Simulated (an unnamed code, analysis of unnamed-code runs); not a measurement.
**F centre in BaF2: optical absorption band, PBE**

Aim: the optical absorption band of the F centre in BaF2, to be set beside the measurement. Set-up: PBE, 96-site cell, PBE lattice, 420 eV, k: the zone centre alone, difference of Kohn-Sham levels. The model is a cell of 96 host atoms with 1 F taken out. No excited state is computed here: the difference of two Kohn–Sham levels of the ground state stands in for the transition energy. The difference of two Kohn–Sham levels is the crudest estimate of an excitation energy.

Measured beforehand: Vertical absorption energy: 2.03 eV, by optical absorption (quoted in “Electron-hole and exciton processes in CaF2, SrF2, and BaF2 crystals (Review)”, 2024, P.A. Rodnyi, quoting earlier work (2008)). The calculation is set beside it at the end.

Calculated with the unnamed code; plane-wave PAW DFT, PBE; relaxation of all atoms of a defect supercell.

### Step 1. Set-up

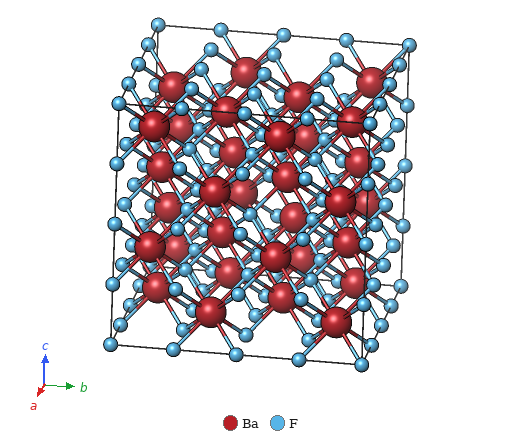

The starting structure, seen slightly off an axis (barium red, fluorine blue). Bonds to atoms that aren't drawn are left out. Some periodic images of atoms are drawn too.

The cell holds 95 atoms: 32 Ba and 63 F. Cell: a = 12.492 Å, b = 12.492 Å, c = 12.492 Å, α = 90.0°, β = 90.0°, γ = 90.0°. It derives from BaF2 (space group Fm-3m). Nearest the centre at fractional (0.375, 0.375, 0.375): Ba15 at 2.70 Å, Ba26 at 2.70 Å, Ba49 at 2.70 Å, Ba84 at 2.70 Å, F8 at 3.12 Å, F7 at 3.12 Å, F6 at 3.12 Å, F30 at 3.12 Å.

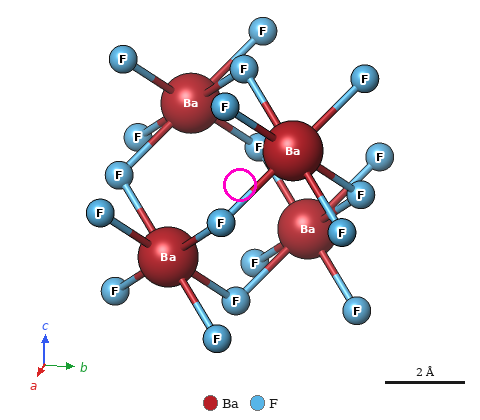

The atoms within 5 Å of the centre. A ring marks the centre wherever it is empty.

The host's primitive cell comes from a first run (plane-wave PAW DFT, PBE; relaxation of the host's cell and atoms): vectors of 4.417, 4.417 and 4.417 Å. That is 20.31 Å³ an atom, 2.2 % over the diffraction cell's volume. The supercell is built on it.

### Step 2. Relaxation, charge 0

Every later number rests on the structure around the defect, so the atoms are relaxed at the host's lattice first.

relax/input.yaml

```yaml
relax:
  f_tol: 0.02
  max_steps: 80
  escape_saddle: false
crystal:
  lattice:
    - [12.49198254, 0.0, 0.0]
    - [0.0, 12.49198254, 0.0]
    - [0.0, 0.0, 12.49198254]
  atoms:
    - { symbol: Ba, position: [0.0, 0.0, 0.0] }
    - { symbol: Ba, position: [0.0, 0.25, 0.25] }
    - { symbol: Ba, position: [0.25, 0.0, 0.25] }
    - { symbol: Ba, position: [0.25, 0.25, 0.0] }
    - { symbol: F, position: [0.125, 0.125, 0.125] }
    - { symbol: F, position: [0.125, 0.375, 0.375] }
    - { symbol: F, position: [0.375, 0.125, 0.375] }
    - { symbol: F, position: [0.375, 0.375, 0.125] }
    - { symbol: F, position: [0.125, 0.125, 0.375] }
    - { symbol: F, position: [0.125, 0.375, 0.125] }
    - { symbol: F, position: [0.375, 0.125, 0.125] }
[... 3 atom lines left out ...]
    - { symbol: Ba, position: [0.25, 0.25, 0.5] }
    - { symbol: F, position: [0.125, 0.125, 0.625] }
[... 2 atom lines left out ...]
    - { symbol: F, position: [0.375, 0.375, 0.625] }
[... 1 atom line left out ...]
    - { symbol: F, position: [0.125, 0.375, 0.625] }
    - { symbol: F, position: [0.375, 0.125, 0.625] }
    - { symbol: F, position: [0.375, 0.375, 0.875] }
[... 2 atom lines left out ...]
    - { symbol: Ba, position: [0.25, 0.5, 0.25] }
[... 1 atom line left out ...]
    - { symbol: F, position: [0.125, 0.625, 0.125] }
[... 1 atom line left out ...]
    - { symbol: F, position: [0.375, 0.625, 0.375] }
[... 1 atom line left out ...]
    - { symbol: F, position: [0.125, 0.625, 0.375] }
[... 1 atom line left out ...]
    - { symbol: F, position: [0.375, 0.625, 0.125] }
    - { symbol: F, position: [0.375, 0.875, 0.375] }
    - { symbol: Ba, position: [0.0, 0.5, 0.5] }
[... 1 atom line left out ...]
    - { symbol: Ba, position: [0.25, 0.5, 0.75] }
    - { symbol: Ba, position: [0.25, 0.75, 0.5] }
    - { symbol: F, position: [0.125, 0.625, 0.625] }
[... 5 atom lines left out ...]
    - { symbol: F, position: [0.375, 0.625, 0.625] }
[... 2 atom lines left out ...]
    - { symbol: Ba, position: [0.5, 0.25, 0.25] }
[... 2 atom lines left out ...]
    - { symbol: F, position: [0.625, 0.125, 0.125] }
    - { symbol: F, position: [0.625, 0.375, 0.375] }
[... 2 atom lines left out ...]
    - { symbol: F, position: [0.625, 0.125, 0.375] }
    - { symbol: F, position: [0.625, 0.375, 0.125] }
[... 1 atom line left out ...]
    - { symbol: F, position: [0.875, 0.375, 0.375] }
    - { symbol: Ba, position: [0.5, 0.0, 0.5] }
    - { symbol: Ba, position: [0.5, 0.25, 0.75] }
[... 1 atom line left out ...]
    - { symbol: Ba, position: [0.75, 0.25, 0.5] }
    - { symbol: F, position: [0.625, 0.125, 0.625] }
[... 4 atom lines left out ...]
    - { symbol: F, position: [0.625, 0.375, 0.625] }
[... 2 atom lines left out ...]
    - { symbol: Ba, position: [0.5, 0.5, 0.0] }
    - { symbol: Ba, position: [0.5, 0.75, 0.25] }
    - { symbol: Ba, position: [0.75, 0.5, 0.25] }
[... 1 atom line left out ...]
    - { symbol: F, position: [0.625, 0.625, 0.125] }
[... 3 atom lines left out ...]
    - { symbol: F, position: [0.625, 0.625, 0.375] }
[... 3 atom lines left out ...]
    - { symbol: Ba, position: [0.5, 0.5, 0.5] }
[... 3 atom lines left out ...]
    - { symbol: F, position: [0.625, 0.625, 0.625] }
[... 6 atom lines left out ...]
    - { symbol: F, position: [0.875, 0.875, 0.875] }
basis:
  ecutwfc: 420
  xc_grid: 2
hamiltonian:
  xc: pbe
kpoints:
  mp_grid: { grid: [1, 1, 1] }
magnetization:
  spin_polarized: true
  initial_magnetization: 1
  spin_locking: { lock_magnetization: hard }
scf:
  occupations: { method: fermi_dirac, width: 0.01 }
  max_iter: 120
output:
  forces: true
checkpoint:
  write: "../relax.run"
  compress: false
  write_wavefunctions: true
  write_every: 100000
```

Run with:

```
$ dft run input.yaml --threads 2 --pin off --max-ram 4710MiB --backend cpu --events-out ev --progress --plain --runs-dir out
```

Numbers of over 12 decimals in the logs are rounded to 6 here.

Output:

```text
[... repeated set-up lines and file paths are left out, and long positions are rounded to six places ...]
Engine: dft, aarch64-unknown-linux-gnu
Pseudopotentials: kind: paw
Pseudopotential: Ba, paw, valence charge 10, recommended cutoff 420 eV (normal), Ba.paw
Pseudopotential: F, paw, valence charge 7, recommended cutoff 420 eV (normal), F.paw
Functional definition: PBE
  parameter kappa = 0.804
  parameter beta = 0.066725
  exchange = pbe_x(kappa = kappa, mu = beta*pi^2/3)
  correlation = pbe_c(beta = beta)
Crystal: 95 atoms, lattice volume = 1949.369 Å³
Basis set: ecut = 420 eV, 38089 PW (Γ), exchange–correlation on 180×180×180 points (8 copies of the dense FFT grid, shifted against one another)
Bands: 476, of which v1, the nominal top of the filled ones, is band 381 counted from 1 (380 counted from 0)
Symmetry: 24 space group operations
Space group: P-43m (ITA 215), of the structure as read, at distance tolerance 1.2e-4 Å
Magnetic group: BNS 215.70 (UNI 1572), of the structure as read, at distance tolerance 1.2e-4 Å
k-points: 1
Non-local potential: Ba, projectors of the file, l = 0: 3, l = 1: 2, l = 2: 2, l = 3: 2
Non-local potential: F, projectors of the file, l = 0: 2, l = 1: 2, l = 2: 1
PAW form: soft (Blöchl's): semilocal exchange-correlation on the pseudo side does not see the compensation charge
PAW one-centre angular grid: Ba, 194 points (default); XC on 64 Gauss nodes
PAW one-centre angular grid: F, 110 points (default); XC on 64 Gauss nodes
Initial density: superposition of atomic densities (chi_scale 0.1, normalization cell, long waves kept (reshape's long-wave potential 0.37 eV rms))
Starting moments: Σ|m| = 1 μB on 95 of 95 sites
Initial wavefunctions: pseudopotential atomic-orbital guess
Functional: x = pbe(κ = 0.804, μ = 0.219515), c = pbe(β = 0.066725)
SCF iter   1: F=—  HF=-241600.132129 eV  |F-HF|=—  |Δ(HF+E_count)|=         —  Δρ=7.25e-2 (↑7.25e-2 ↓7.18e-2)  dr2=3.70e2  dr2_m=5.29e-2  M=1.000 μB ∫|m|=1.099 μB  β_m=0.30  ethr=3.10e-3  ⟨swp⟩=9.0  Hψ=5422  notcnv=0  defer=132
preconditioner: auto → Resta (q_TF=auto, 2.332 Å⁻¹)  ε∞=3.9  [insulator: Δε(μ)=1.240 eV  Ē_g=13.086 eV  σ=0.010 eV  W_gap=1.00  n_scr=436 (ndim 8)  ℏωp=22.2 eV  f_vac=0.000  D(μ)=0.00/eV (n_scr^D=0)  ε∞_Penn≈3.9]
spin=Collinear: Resta preconditioning applied to the charge; magnetization (m = ρ↑ − ρ↓) channel mixes plain (no charge-response kernel on spin).
SCF iter   2: F=—  HF=-241520.572887 eV  |F-HF|=—  |Δ(HF+E_count)|=    7.96e1  Δρ=1.74e-2 (↑1.74e-2 ↓1.70e-2)  dr2=4.71e1  dr2_m=3.25e-2  M=1.000 μB ∫|m|=1.066 μB  β_m=0.35  ethr=3.10e-3  ⟨swp⟩=3.0  Hψ=2184  notcnv=0  defer=182
SCF iter   3: F=—  HF=-241509.919109 eV  |F-HF|=—  |Δ(HF+E_count)|=    1.07e1  Δρ=1.00e-2 (↑9.96e-3 ↓1.00e-2)  dr2=1.79e1  dr2_m=1.11e-2  M=1.000 μB ∫|m|=1.114 μB  β_m=0.67  ethr=3.10e-3  ⟨swp⟩=3.5  Hψ=1332  notcnv=0  defer=182
SCF iter   4: F=—  HF=-241504.645279 eV  |F-HF|=—  |Δ(HF+E_count)|=    5.27e0  Δρ=3.34e-3 (↑3.23e-3 ↓3.34e-3)  dr2=8.97e-1  dr2_m=8.53e-4  M=1.000 μB ∫|m|=1.072 μB  β_m=0.84  ethr=2.35e-3  ⟨swp⟩=4.5  Hψ=1885  notcnv=0  defer=182
SCF iter   5: F=—  HF=-241505.040078 eV  |F-HF|=—  |Δ(HF+E_count)|=   3.95e-1  Δρ=2.81e-3 (↑2.81e-3 ↓2.76e-3)  dr2=4.06e-1  dr2_m=7.88e-5  M=1.000 μB ∫|m|=1.018 μB  β_m=0.71  ethr=1.18e-4  ⟨swp⟩=4.5  Hψ=1661  notcnv=0  defer=182
SCF iter   6: F=—  HF=-241505.038880 eV  |F-HF|=—  |Δ(HF+E_count)|=   1.20e-3  Δρ=5.44e-4 (↑5.44e-4 ↓5.26e-4)  dr2=2.86e-2  dr2_m=1.52e-5  M=1.000 μB ∫|m|=1.013 μB  β_m=0.81  ethr=5.34e-5  ⟨swp⟩=3.0  Hψ=1648  notcnv=0  defer=182
SCF iter   7: F=—  HF=-241505.094306 eV  |F-HF|=—  |Δ(HF+E_count)|=   5.54e-2  Δρ=1.42e-4 (↑1.42e-4 ↓1.40e-4)  dr2=2.06e-3  dr2_m=1.65e-6  M=1.000 μB ∫|m|=1.011 μB  β_m=0.90  ethr=3.75e-6  ⟨swp⟩=4.0  Hψ=1365  notcnv=0  defer=182
SCF iter   8: F=—  HF=-241505.106846 eV  |F-HF|=—  |Δ(HF+E_count)|=   1.25e-2  Δρ=9.77e-5 (↑9.77e-5 ↓9.72e-5)  dr2=4.52e-4  dr2_m=2.26e-7  M=1.000 μB ∫|m|=1.011 μB  β_m=0.80  ethr=2.71e-7  ⟨swp⟩=3.5  Hψ=1666  notcnv=0  defer=182
SCF iter   9: F=—  HF=-241505.107052 eV  |F-HF|=—  |Δ(HF+E_count)|=   2.06e-4  Δρ=3.57e-5 (↑3.57e-5 ↓3.55e-5)  dr2=6.79e-5  dr2_m=9.04e-8  M=1.000 μB ∫|m|=1.011 μB  β_m=0.77  ethr=5.94e-8  ⟨swp⟩=2.0  Hψ=1472  notcnv=0  defer=182
SCF iter  10: F=-241505.107144 eV  HF=-241505.107137 eV  |F-HF|=6.55e-6  |Δ(HF+E_count)|=   8.48e-5  Δρ=8.27e-6 (↑8.27e-6 ↓7.95e-6)  dr2=5.32e-6  dr2_m=8.92e-9  M=1.000 μB ∫|m|=1.011 μB  ethr=1.31e-9  ⟨swp⟩=2.0  Hψ=3173  notcnv=0
SCF 1 converged in 10 iterations: F = -241505.107144 eV  dr2 = 5.32e-6
  greatest PAW one-centre occupation: 0.956 electrons in one spin orbital (limit 2), on the Ba atom at site 48 (counted from 0), in its partial waves of l = 0
relax step   1: F+E_penalty+E_count = -241505.10714364 eV  Δ(F+E_penalty+E_count) = +0.000e0 eV  max|allowed force component| = 1.497e-1 eV/Å  Δτ_max = 0.0000 Å  (10 SCF iters, dr2 threshold 1.00e-5 eV, accepted)
[... the SCF cycles and remarks between the steps are left out from here to the last step ...]
relax step   2: F+E_penalty+E_count = -241504.87073462 eV  Δ(F+E_penalty+E_count) = +2.364e-1 eV  max|allowed force component| = 4.534e-1 eV/Å  Δτ_max = 0.1920 Å  (10 SCF iters, dr2 threshold 1.40e-6 eV, rejected (line search))
relax step   3: F+E_penalty+E_count = -241505.13346647 eV  Δ(F+E_penalty+E_count) = -2.632e-2 eV  max|allowed force component| = 2.495e-2 eV/Å  Δτ_max = 0.0534 Å  (9 SCF iters, accepted)
SCF iter   1: F=—  HF=-241505.131045 eV  |F-HF|=—  |Δ(HF+E_count)|=         —  Δρ=1.15e-4 (↑1.15e-4 ↓1.14e-4)  dr2=1.68e-3  dr2_m=7.75e-6  M=1.000 μB ∫|m|=1.011 μB  β_m=0.30  ethr=2.56e-6  ⟨swp⟩=6.0  Hψ=2649  notcnv=0  defer=182
SCF iter   2: F=—  HF=-241505.130717 eV  |F-HF|=—  |Δ(HF+E_count)|=   3.28e-4  Δρ=7.70e-5 (↑7.70e-5 ↓7.60e-5)  dr2=8.08e-4  dr2_m=3.29e-6  M=1.000 μB ∫|m|=1.010 μB  β_m=0.62  ethr=2.21e-7  ⟨swp⟩=2.0  Hψ=1654  notcnv=0  defer=182
SCF iter   3: F=—  HF=-241505.130494 eV  |F-HF|=—  |Δ(HF+E_count)|=   2.23e-4  Δρ=1.52e-5 (↑1.41e-5 ↓1.52e-5)  dr2=1.73e-5  dr2_m=6.74e-8  M=1.000 μB ∫|m|=1.010 μB  β_m=0.66  ethr=1.06e-7  ⟨swp⟩=2.5  Hψ=1351  notcnv=0  defer=182
SCF iter   4: F=—  HF=-241505.134302 eV  |F-HF|=—  |Δ(HF+E_count)|=   3.81e-3  Δρ=8.56e-6 (↑8.30e-6 ↓8.56e-6)  dr2=4.43e-6  dr2_m=2.57e-8  M=1.000 μB ∫|m|=1.010 μB  β_m=0.65  ethr=2.28e-9  ⟨swp⟩=2.5  Hψ=1496  notcnv=0  defer=182
SCF iter   5: F=—  HF=-241505.134299 eV  |F-HF|=—  |Δ(HF+E_count)|=   3.23e-6  Δρ=1.49e-6 (↑1.37e-6 ↓1.49e-6)  dr2=2.06e-7  dr2_m=2.79e-9  M=1.000 μB ∫|m|=1.010 μB  β_m=0.78  ethr=5.83e-10  ⟨swp⟩=2.5  Hψ=1496  notcnv=0  defer=182
SCF iter   6: F=-241505.134299 eV  HF=-241505.134299 eV  |F-HF|=1.75e-8  |Δ(HF+E_count)|=   5.38e-8  Δρ=5.93e-7 (↑5.93e-7 ↓5.33e-7)  dr2=3.27e-8  dr2_m=1.59e-10  M=1.000 μB ∫|m|=1.010 μB  ethr=1.31e-11  ⟨swp⟩=3.5  Hψ=2483  notcnv=0
SCF 4 converged in 6 iterations: F = -241505.134299 eV  dr2 = 3.27e-8
relax step   4: F+E_penalty+E_count = -241505.13429925 eV  Δ(F+E_penalty+E_count) = -8.328e-4 eV  max|allowed force component| = 3.787e-3 eV/Å  Δτ_max = 0.0060 Å  (6 SCF iters, accepted)
NSCF: frozen V_eff on 1 k-points
the band table was solved once a step of the walk had ended and its energy, with any forces and stress, was formed, with the checks that follow a solve (3684 applications of the Hamiltonian). They found nothing against the state; [...]
SCF converged after 6 iterations
Stability checked in part: among states of this total moment the steps that led to this state did not find it unstable. No probe was made; neither looks for a lower state of another moment (fixed_total_moment; see scf.lower_state_search)
Magnetization: 1.0000 μB (381.0000 up, 380.0000 down)
Absolute magnetization: 1.0122 μB (∫|ρ↑−ρ↓|, with the PAW one-centre terms)
Spin contamination: 0.0004 ħ² per cell (⟨S²⟩ above its minimum at these occupations)
Per-site moments (μB) at R_I (Å): [(6.215294434321686e-5, 1.114953), (0.000309864, 1.115151), (0.000309864, 1.115151), [... 92 left out ...]
Free energy (F): -241505.134299 eV
Harris-Foulkes:  -241505.134299 eV  (|F-HF|=1.75e-8)
Internal energy: -241505.134299 eV  (E = F + TS)
E sigma→0 (E₀):  -241505.134299 eV
Fermi energy:    8.851717 (↑ 9.112081, ↓ 6.082750) eV
--- Per-component energies (eV) ---
  E_band       = -3417.888283
  E_kinetic    = 18451.680999
  E_local      = -50010.203344  (includes V_loc(G=0)·N_el)
  E_nonlocal   = 6436.421683
  E_hartree    = 18933.946524
  E_xc         = -10475.828677
  E_vxc        = -10869.900994  (∫ρ·V_xc dr)
  E_paw        = -179847.758949  (= ΣΔE_a)
  E_vpaw       = -5293.911150  (= ΣTr[D̂ρ^β])
  E_aug_tail   = 0.129806  (compensation charges beyond the density's cutoff)
  E_ewald      = -44993.522341
  E_smearing   = -0.000000  (= −TS)
  E_closure    = 0.000000  (closes the sum)
  Σ components = -241505.134299   (vs F -241505.134299, Δ=0.00e0)
--- Forces (eV/Å), atoms counted from 1 ---
  atom   1  Ba    -0.00025144    -0.00025144    -0.00025144
  atom   2  Ba    -0.00143935    -0.00091960    -0.00091960
  [... 3 atoms left out ...]
  atom   6  F     -0.00164883    -0.00000000     0.00000000
  atom   7  F      0.00000000    -0.00164883     0.00000000
  atom   8  F      0.00000000     0.00000000    -0.00164883
  [... 6 atoms left out ...]
  atom  15  Ba     0.00235142     0.00235142    -0.00235142
  [... 3 atoms left out ...]
  atom  19  F      0.00000000     0.00000000     0.00164883
  [... 6 atoms left out ...]
  atom  26  Ba     0.00235142    -0.00235142     0.00235142
  [... 3 atoms left out ...]
  atom  30  F      0.00000000     0.00164883    -0.00000000
  [... 18 atoms left out ...]
  atom  49  Ba    -0.00235142     0.00235142     0.00235142
  [... 3 atoms left out ...]
  atom  53  F      0.00164883    -0.00000000    -0.00000000
  [... 30 atoms left out ...]
  atom  84  Ba    -0.00235142    -0.00235142    -0.00235142
  [... 11 atoms left out ...]
  max |Σ_I F_I| component: 5.64e-18 eV/Å
--- Band table (eV) ---
  k-point 0 ↑: bands = ["-20.1541", "-20.0386", "-20.0386", "-20.0386", [... 468 left out ...] "12.6893", "12.6893", "12.6893", "12.6924"]
  k-point 0 ↓: bands = ["-20.1502", "-20.0309", "-20.0309", "-20.0309", [... 468 left out ...] "12.6928", "12.7009", "12.7009", "12.7009"]
--- Relaxed structure (4 steps of the walk, 3 accepted, 0 SCFs on fresh bases) ---
  F+E_penalty+E_count = -241505.13429925 eV   max|allowed force component| = 3.787e-3 eV/Å
  atoms:
    - { symbol: Ba, position: [3.5355955023118906e-5, 3.5355955023118967e-5, 3.535595502311895e-5] }
    - { symbol: Ba, position: [0.000272, 0.250067, 0.250067] }
    [... 3 atoms left out ...]
    - { symbol: F, position: [0.126253, 0.375000, 0.375000] }
    - { symbol: F, position: [0.375000, 0.126253, 0.375000] }
    - { symbol: F, position: [0.375000, 0.375000, 0.126253] }
    [... 6 atoms left out ...]
    - { symbol: Ba, position: [0.247810, 0.247810, 0.502190] }
    [... 3 atoms left out ...]
    - { symbol: F, position: [0.375000, 0.375000, 0.623747] }
    [... 6 atoms left out ...]
    - { symbol: Ba, position: [0.247810, 0.502190, 0.247810] }
    [... 3 atoms left out ...]
    - { symbol: F, position: [0.375000, 0.623747, 0.375000] }
    [... 18 atoms left out ...]
    - { symbol: Ba, position: [0.502190, 0.247810, 0.247810] }
    [... 3 atoms left out ...]
    - { symbol: F, position: [0.623747, 0.375000, 0.375000] }
    [... 30 atoms left out ...]
    - { symbol: Ba, position: [0.502190, 0.502190, 0.502190] }
    [... 11 atoms left out ...]
```

The job ended after 6.4 min (2 threads of Arm Neoverse V2, shared host; peak memory 3.2 GiB).

Relaxation path:

```
step  energy less that of the first step (eV)  largest force component (eV/Å)
   1                                   0.0000                          0.1497
   2                                   0.2364                          0.4534
   3                                  -0.0263                          0.0250
   4                                  -0.0272                          0.0038
```

Relaxation step 2 was tried and not accepted.

Forces are held to the 24 operations that the run works with; a distortion that breaks them can't arise in this run.

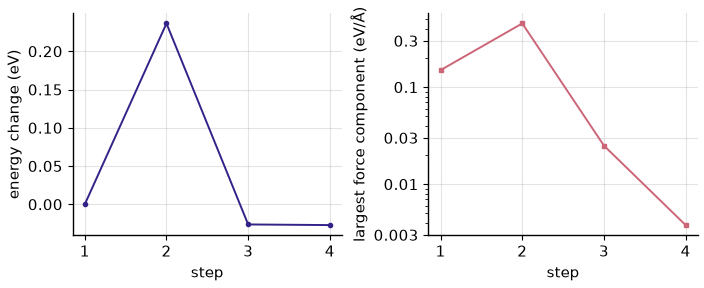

Energy and largest force along the relaxation.

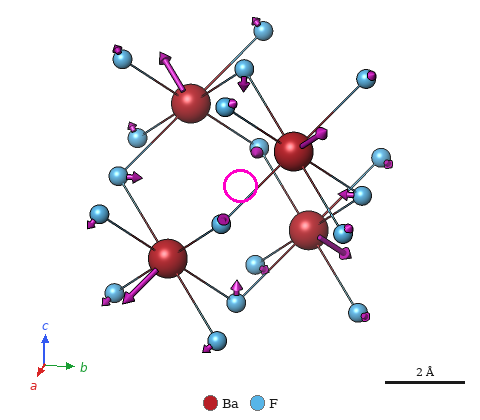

Displacements in the relaxation near the centre, exaggerated; the longest in the cell stands for 0.05 Å. A ring marks the centre wherever it is empty.

The atoms that moved most (Å):

```
atom      dx      dy      dz  length
Ba15  -0.027  -0.027   0.027   0.047
Ba26  -0.027   0.027  -0.027   0.047
Ba49   0.027  -0.027  -0.027   0.047
Ba84   0.027   0.027   0.027   0.047
 F16  -0.015  -0.015   0.015   0.026
 F52   0.015  -0.015  -0.015   0.026
 F28  -0.015   0.015  -0.015   0.026
 F88   0.015   0.015   0.015   0.026
```

Neighbours of the ideal centre at the end:

```
atom  distance (Å)
Ba15         2.752
Ba26         2.752
Ba49         2.752
Ba84         2.752
  F8         3.107
  F7         3.107
  F6         3.107
 F30         3.107
 F53         3.107
 F19         3.107
```

Read from the output:

```yaml
free_energy: -241505.1343 eV
total_moment: 1 μB
integral_of_the_absolute_spin_density: 1.012 μB
spin_contamination: 3.80e-4
```

The relaxation ends 0.3 meV an atom lower, with a largest force component of 0.0038 eV/Å.

[end of part 1 of 2]

[Logs are printed without paths, hosts, clocks, repeated set-up lines and the standing remarks that a program may print on its own settings, such as how far it seeks lower states.]

[Hosts, paths, dates, database ids (printed as entryN), source tags and the programs' standing remarks are cut or masked in the printed files.]

[For some hosts the program warned that the k-mesh of the response run may be too coarse for force constants and the static dielectric constant; such warnings are not shown here.]
